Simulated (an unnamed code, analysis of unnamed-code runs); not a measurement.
# Charge state 0 of V_P in AlP (F-43m), part 2 of 2

Wanted: the geometry of V_P at charge 0 in AlP (F-43m), and the states that it brings. We take a cell of 64 host atoms with 1 P taken out.

unnamed code; plane-wave PAW DFT, PBE; relaxation and single points of a defect supercell.

So far: The structure; Relaxation, PBE.

### Step 3. Single point on the relaxed structure

Level of this step: plane-wave PAW DFT, PBE; single point of a neutral defect supercell on the structure relaxed with PBE (unnamed code).

This run also reports how far each state near the gap is spread, and the spin density at the nuclei.

q0_M1.point/input.yaml reads:

```yaml
crystal:
  checkpoint: "../q0_M1.relax_smeared.run"
  host: checkpoint
basis:
  ecutwfc: 420
  xc_grid: 2
hamiltonian:
  xc: pbe
kpoints:
  mp_grid: { grid: [1, 1, 1] }
magnetization:
  spin_polarized: true
  initial_magnetization: 1
  spin_locking: { lock_magnetization: hard }
scf:
  occupations: { method: fermi_dirac, width: 0.01 }
  max_iter: 80
output:
  forces: true
  eigenvalues: true
  charged_corrections:
    epsilon: 8.12
    static_epsilon: 10.38
    defect_position: [0.375, 0.375, 0.375]
  eigenstates: { localisation: true }
  populations: true
  efg: {}
  band_densities: [{ bands: [v1, v1] }, { bands: [c1, c1] }]
  write_density: true
  write_potential: true
  volumetric_format: npy
  elf: true
checkpoint:
  read: "../q0_M1.relax_smeared.run"
  write: "../q0_M1.point.run"
  compress: false
  write_wavefunctions: false
  write_every: 100000
```

On the command line:

```console
dft run input.yaml --threads 4 --pin off --max-ram 7536MiB --backend cpu --events-out ev --progress --plain --runs-dir out
```

Numbers of over 12 decimals in the logs are rounded to 6 here.

Log:

```text
[...]
crystal.checkpoint: the structure is that of <dir>, a `relax` run, at its step 5: its result, under pbe at a charge of 0 e; 63 atoms read, 0 with a starting moment; crystal.structure_sha256 for this input is
[...]
Crystal: 63 atoms, lattice volume = 1336.253 Å³
Basis set: ecut = 420 eV, 26001 PW (Γ), exchange–correlation on 150×150×150 points (8 copies of the dense FFT grid, shifted against one another)
Bands: 189, of which v1, the nominal top of the filled ones, is band 126 counted from 1 (125 counted from 0)
Symmetry: 1 space group operations
[...]
k-points: 1
[...]
Starting moments: Σ|m| = 1 μB on 63 of 63 sites; this step starts from the density that it was given
[...]
SCF iter   1: F=—  HF=-40659.655316 eV  |F-HF|=—  |Δ(HF+E_count)|=         —  Δρ=4.77e-7 (↑4.77e-7 ↓4.42e-7)  dr2=2.26e-8  dr2_m=1.38e-10  M=1.000 μB ∫|m|=1.182 μB  β_m=0.30  ethr=2.85e-11  ⟨swp⟩=5.0  Hψ=906  notcnv=0
[...]
SCF iter   2: F=-40659.655316 eV  HF=-40659.655316 eV  |F-HF|=3.54e-9  |Δ(HF+E_count)|=   2.58e-9  Δρ=3.65e-7 (↑3.65e-7 ↓3.32e-7)  dr2=1.12e-8  dr2_m=9.46e-11  M=1.000 μB ∫|m|=1.182 μB  ethr=9.02e-12  ⟨swp⟩=7.5  Hψ=1704  notcnv=0
SCF 1 converged in 2 iterations: F = -40659.655316 eV  dr2 = 1.12e-8
[...]
SCF converged after 2 iterations
Magnetization: 1.0000 μB (126.0000 up, 125.0000 down)
Absolute magnetization: 1.1881 μB (∫|ρ↑−ρ↓|, with the PAW one-centre terms)
[...]
Per-site moments (μB) at R_I (Å): [(0.00354763, 0.980033), (0.0033669, 0.978759), (0.00367438, 0.978976), [... 60 left out ...]
Free energy (F): -40659.655316 eV
[...]
Internal energy: -40659.655069 eV  (E = F + TS)
E sigma→0 (E₀):  -40659.655193 eV
Entropy (-TS):   -0.000247 eV (-0.004 meV/atom)
Fermi energy:    6.261226 (↑ 6.261360, ↓ 5.477980) eV
[...]
--- Forces (eV/Å), atoms counted from 1 ---
  atom   1  Al     0.00139510     0.00272388    -0.00172186
  atom   2  Al     0.00026468     0.00152724     0.00052074
  [... 2 atoms left out ...]
  atom   5  P     -0.00076445     0.00051151    -0.00105442
  [... 1 atom left out ...]
  atom   7  P      0.00034084     0.00095299    -0.00157103
  [... 3 atoms left out ...]
  atom  11  Al     0.00109442    -0.00198339     0.00108121
  [... 6 atoms left out ...]
  atom  18  Al     0.00513439     0.00237794     0.00316484
  [... 14 atoms left out ...]
  atom  33  Al     0.00355742    -0.00339646     0.00113250
  [... 2 atoms left out ...]
  atom  36  P     -0.00147919    -0.00021703    -0.00085597
  atom  37  P     -0.00231347     0.00096005     0.00097306
  [... 7 atoms left out ...]
  atom  45  P     -0.00099079    -0.00004633    -0.00063018
  [... 6 atoms left out ...]
  atom  52  P      0.00057476     0.00003543     0.00144159
  [... 3 atoms left out ...]
  atom  56  Al    -0.00016723    -0.00053926    -0.00023810
  [... 7 atoms left out ...]
  max |Σ_I F_I| component: 1.50e-5 eV/Å
--- PAW observables at the nuclei: V_zz in 10²¹ V/m², potentials from the cell's mean, atoms counted from 1 ---
  [... 8 lines on atoms farther from the defect left out ...]
  atom   5  P  V_zz =    +2.404809   η = 0.0186   by run symmetry: allowed
            electrostatic potential = -1492.826081 V   contact ρ = 16017.232545 e/Å³   contact ρ_s (e/Å³): all electrons +0.056397, valence +0.055956
  [... 2 lines on atoms farther from the defect left out ...]
  atom   7  P  V_zz =    +2.464790   η = 0.0408   by run symmetry: allowed
[...]
atom  11  Al V_zz =    +4.441853   η = 0.0229   by run symmetry: allowed
[...]
atom  18  Al V_zz =    +4.494589   η = 0.0203   by run symmetry: allowed
[...]
atom  33  Al V_zz =    +4.384274   η = 0.0205   by run symmetry: allowed
[...]
atom  36  P  V_zz =    +2.407290   η = 0.0114   by run symmetry: allowed
[...]
atom  37  P  V_zz =    +2.411754   η = 0.0117   by run symmetry: allowed
[...]
atom  45  P  V_zz =    +2.402738   η = 0.0175   by run symmetry: allowed
[...]
atom  52  P  V_zz =    +2.405249   η = 0.0171   by run symmetry: allowed
[...]
atom  56  Al V_zz =    +4.425364   η = 0.0186   by run symmetry: allowed
[...]
--- Band table (eV) ---
[...]
--- Löwdin populations: 63 sites ---
  site symbol       q [e]    m [muB]
     0     Al      2.5943     0.0252
     1     Al      2.5959     0.0236
  [... 2 atoms left out ...]
     4      P      5.3281    -0.0009
  [... 1 atom left out ...]
     6      P      5.3493     0.0189
  [... 3 atoms left out ...]
    10     Al      2.6751     0.0196
  [... 6 atoms left out ...]
    17     Al      2.6729     0.0194
  [... 14 atoms left out ...]
    32     Al      2.6774     0.0198
  [... 2 atoms left out ...]
    35      P      5.3280    -0.0009
    36      P      5.3280    -0.0010
  [... 7 atoms left out ...]
    44      P      5.3281    -0.0010
  [... 6 atoms left out ...]
    51      P      5.3281    -0.0009
  [... 3 atoms left out ...]
    55     Al      2.6758     0.0197
  [... 7 atoms left out ...]
  spilling = 0.007638 (of n_electrons = 251.000000)
--- Band densities, each state counted as filled ---
  window                                       electrons  max residual (eV)  cut levels
  bands: [v1, v1]                    1.000000 + 1.000000             1.5e-5           0
  bands: [c1, c1]                    1.000000 + 1.000000             1.4e-5           0
```

Elapsed: 16 s, on 4 threads of Intel Xeon Platinum 8488C (Sapphire Rapids), shared host; peak memory 1.6 GiB.

States next to the filling edge at the first k-point, on the run's own zero (eigenstates.tsv). The participation number counts the atoms that a state is spread over, of 63; bands count from 0.

| spin | band | energy (eV) | occupation | participation | largest share on | share |
| --- | --- | --- | --- | --- | --- | --- |
| down | 119 | 3.973 | 1.00 | 22.4 | P38 | 0.09 |
| down | 120 | 3.976 | 1.00 | 29.3 | P7 | 0.06 |
| down | 121 | 4.255 | 1.00 | 11.3 | Al33 | 0.14 |
| down | 122 | 4.583 | 1.00 | 45.1 | P15 | 0.04 |
| down | 123 | 4.583 | 1.00 | 45.1 | P23 | 0.04 |
| down | 124 | 4.585 | 1.00 | 46.4 | P39 | 0.04 |
| down | 125 | 6.363 | 0.00 | 58.4 | Al43 | 0.02 |
| down | 126 | 6.381 | 0.00 | 58.3 | Al40 | 0.02 |
| down | 127 | 6.429 | 0.00 | 57.8 | Al1 | 0.02 |
| down | 128 | 6.766 | 0.00 | 7.9 | Al18 | 0.32 |
| down | 129 | 6.766 | 0.00 | 8.6 | Al11 | 0.27 |
| up | 120 | 3.970 | 1.00 | 29.3 | P7 | 0.06 |
| up | 121 | 4.242 | 1.00 | 11.4 | Al33 | 0.14 |
| up | 122 | 4.577 | 1.00 | 46.4 | P39 | 0.04 |
| up | 123 | 4.579 | 1.00 | 45.1 | P15 | 0.04 |
| up | 124 | 4.579 | 1.00 | 45.1 | P23 | 0.04 |
| up | 125 | 6.197 | 1.00 | 57.7 | Al40 | 0.02 |
| up | 126 | 6.325 | 0.00 | 58.3 | Al43 | 0.02 |
| up | 127 | 6.414 | 0.00 | 57.9 | Al25 | 0.02 |
| up | 128 | 6.724 | 0.00 | 13.6 | Al18 | 0.13 |
| up | 129 | 6.750 | 0.00 | 9.1 | Al11 | 0.22 |
| up | 130 | 6.751 | 0.00 | 9.1 | Al33 | 0.22 |

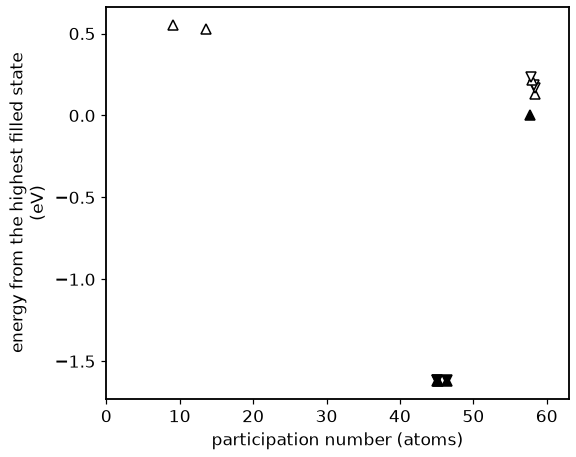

States next to the filling edge at the first k-point: energy against spread. Filled marks are occupied, open marks empty; triangles up and down are the spins.

Under PBE at the zone centre alone, the highest filled state is spin up, spread over 58 of 63 atoms, and the lowest empty one, 0.13 eV above it, is spin up, spread over 58 of 63 atoms.

Valence electrons by atom (Löwdin), nearest atoms first, with the excess over far atoms of the same element, which can also hold differences between inequivalent host sites (the log counts sites from 0):

| atom | distance from the centre (Å) | electrons | excess |
| --- | --- | --- | --- |
| Al33 | 2.35 | 2.677 | 0.079 |
| Al56 | 2.37 | 2.676 | 0.077 |
| Al11 | 2.37 | 2.675 | 0.076 |
| Al18 | 2.38 | 2.673 | 0.074 |
| P37 | 3.86 | 5.328 | -0.021 |
| P36 | 3.86 | 5.328 | -0.021 |
| P7 | 3.86 | 5.349 | 0.000 |
| P52 | 3.86 | 5.328 | -0.021 |

The atoms' spheres hold 0.13 of the 1 μB, none over 0.01 μB.

Isotropic hyperfine couplings from the contact spin densities (Fermi contact term with core polarisation, no dipolar part), the largest:

| atom | isotope | distance from the centre (Å) | contact spin density (e/Å³) | A (MHz) |
| --- | --- | --- | --- | --- |
| P46 | 31P | 6.74 | 0.478 | 128.3 |
| P38 | 31P | 6.74 | 0.478 | 128.2 |
| P62 | 31P | 6.74 | 0.478 | 128.2 |
| P54 | 31P | 6.74 | 0.477 | 128.1 |
| P14 | 31P | 3.87 | 0.466 | 125.0 |
| P7 | 31P | 3.86 | 0.465 | 124.8 |
| P30 | 31P | 3.87 | 0.464 | 124.6 |
| P22 | 31P | 3.87 | 0.464 | 124.5 |
| P60 | 31P | 6.74 | 0.0703 | 18.9 |
| P44 | 31P | 6.74 | 0.0698 | 18.7 |

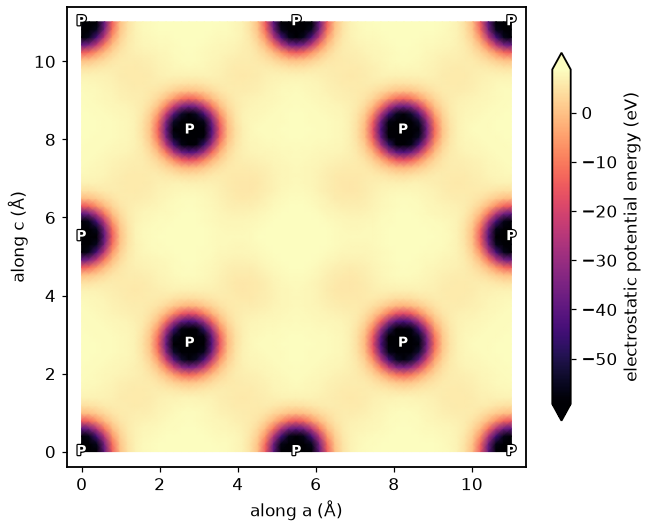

Electrostatic potential energy in the ac plane at fractional y = 0.375, through the centre, with atoms of P within 0.45 Å of it. With pseudopotentials it is smooth inside the atoms' cores, unlike the true potential.

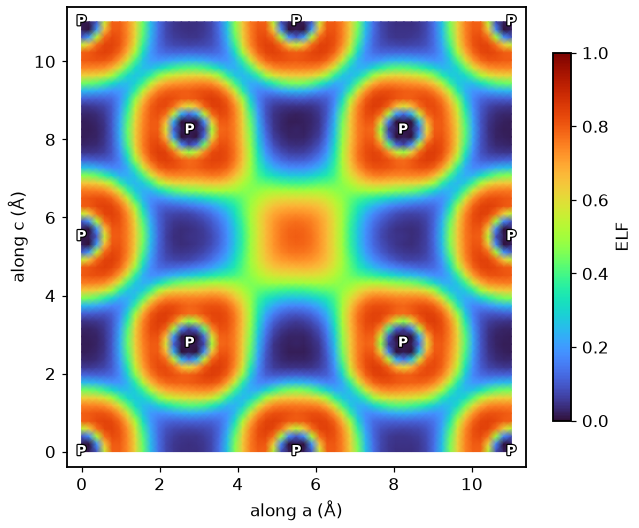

ELF in the ac plane at fractional y = 0.375, through the centre, with atoms of P within 0.45 Å of it. It is the smooth field of the valence electrons, not physical close to the nuclei.

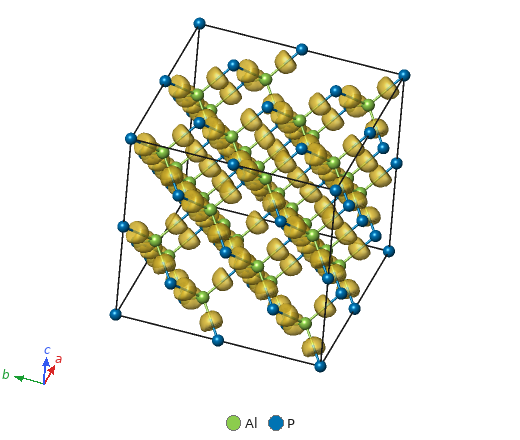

Surface of ELF = 0.85. Bonds to atoms that aren't drawn are left out.

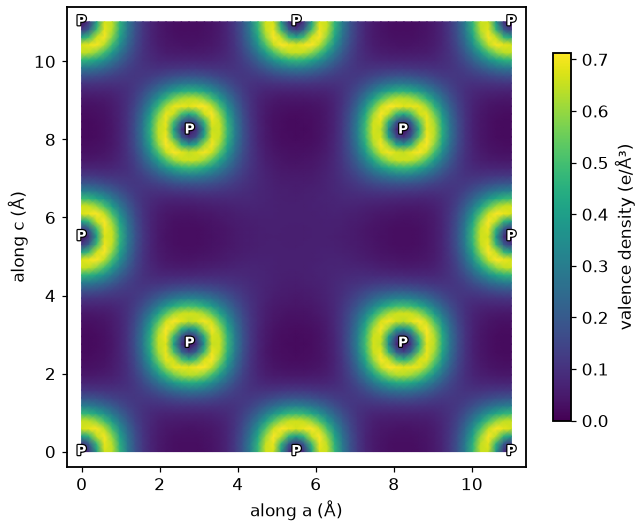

Valence density in the ac plane at fractional y = 0.375, through the centre, with atoms of P within 0.45 Å of it. It is the smooth field of the valence electrons, not physical close to the nuclei.

From the caveats of place-levels on the PBE run of this state at the zone centre alone, each cut to its opening words:

- charge 0 (1 μB): its only k-point is the zone centre, where a defect's energies can be off by tenths of an eV or more
- charge 0 (1 μB): its displacements don't fall off away from the defect: farther atoms stand 0.015 Å off the host's places
- charge 0 (1 μB): flagged: stability check not made

### Step 4. Results

```yaml
charge: 0
total_moment: 1.00 μB, locked in the input
energy_gained_in_the_first_finished_relaxation_of_this_state_as_set_up: 0.90 eV, from the randomly displaced start
largest_displacement_from_the_ideal_sites: 0.03 Å
atoms_nearest_to_the_centre: Al 2.35, Al 2.37, Al 2.37, Al 2.38, P 3.86, P 3.86, P 3.86, P 3.86, P 3.86, P 3.87, P 3.87, P 3.87, P 3.87, P 3.87 Å
highest_filled_state_at_the_first_k_point: spin up, spread over 58 of 63 atoms
lowest_empty_state_at_the_first_k_point: 0.13 eV above it, spin up, spread over 58 of 63 atoms
```

What this shows: At charge 0 the cell relaxes by 0.90 eV from its start (a figure that depends in part on that start) in its first finished relaxation; after the last one (PBE) atoms stand up to 0.03 Å from the ideal sites; at the first k-point the highest filled state is spread over 58 of 63 atoms and the lowest empty one lies 0.13 eV above it. place-levels (PBE) holds charge 0 at 1 μB, and puts (+1/0) at 1.49 eV above the valence top, with a gap of 1.63 eV. The energy fell by 0.904 eV from the randomly displaced start; against the sites as typed, P7 ends farthest off, by 0.03 Å, once the mean shift is taken out. Under PBE the spin or a carrier reads as spread out; as far as it is, those hyperfine couplings shrink as the cell grows and aren't those of a centre alone. What this leaves open: sampling at the zone centre alone can move energies of charged and open-shell states by tenths of an eV or more in cells of this size; PBE makes the gap too small and tends to spread out bound carriers.

[Logs are printed without paths, hosts, clocks, repeated set-up lines and the standing remarks that a program may print on its own settings, such as how far it seeks lower states.]

[Hosts, paths, dates, database ids (printed as entryN), source tags and the programs' standing remarks are cut or masked in the printed files.]

[A defect's name tells the site on which it was built; relaxed atoms can leave that site.]

[For some hosts the program warned that the k-mesh of the response run may be too coarse for force constants and the static dielectric constant; such warnings are not shown here.]
